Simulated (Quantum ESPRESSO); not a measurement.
# Electron bands of MgF₂

Sellaite (MgF₂), tetragonal, space group P4₂/mnm (No. 136), a = 4.625 Å and c = 3.052 Å. These bands were calculated in Quantum ESPRESSO with the PBE functional (a plane-wave cutoff of 1034 eV). Dots are the computed points. Zero is the top of the valence band.

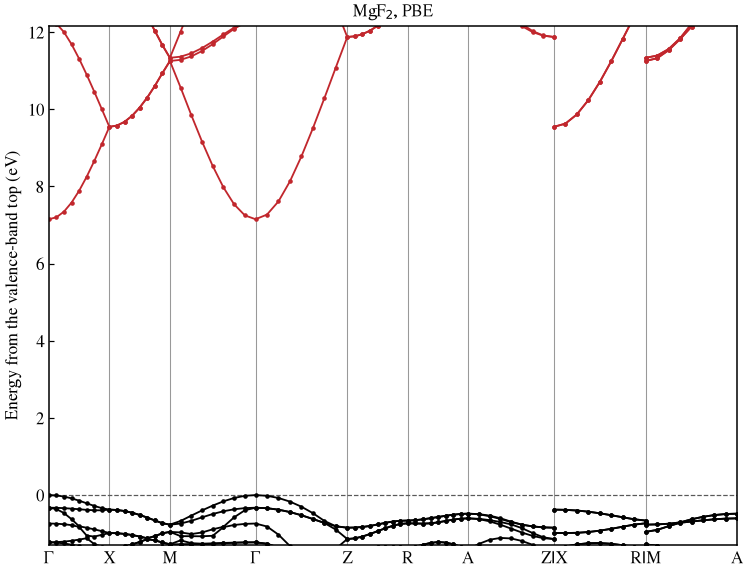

## Questions

1. Where on the path does the valence band peak?
2. Where is the bottom of the conduction band?
3. Is the gap on this path direct, and how large is it?

## Answers

1. At Γ.
2. At Γ.
3. Direct, 7.15 eV.

PBE as a rule gives too small a gap, so the measured one is probably larger.

Measured cost of this study's runs, whether or not they are used above (Quantum ESPRESSO's pw.x, PBE, MgF2, 6 atoms, cutoff 76 Ry), all on 8 MPI ranks of Arm Neoverse V2, shared host:

| run | k-mesh | wall time |
| --- | --- | --- |
| SCF | 4×4×6 | 12 s |
| bands at fixed density | – | 6.3 s |

Each time is that of one step. Some steps read the files of earlier runs, which need not all be listed here.

[This study's Quantum ESPRESSO runs used version 7.5.]
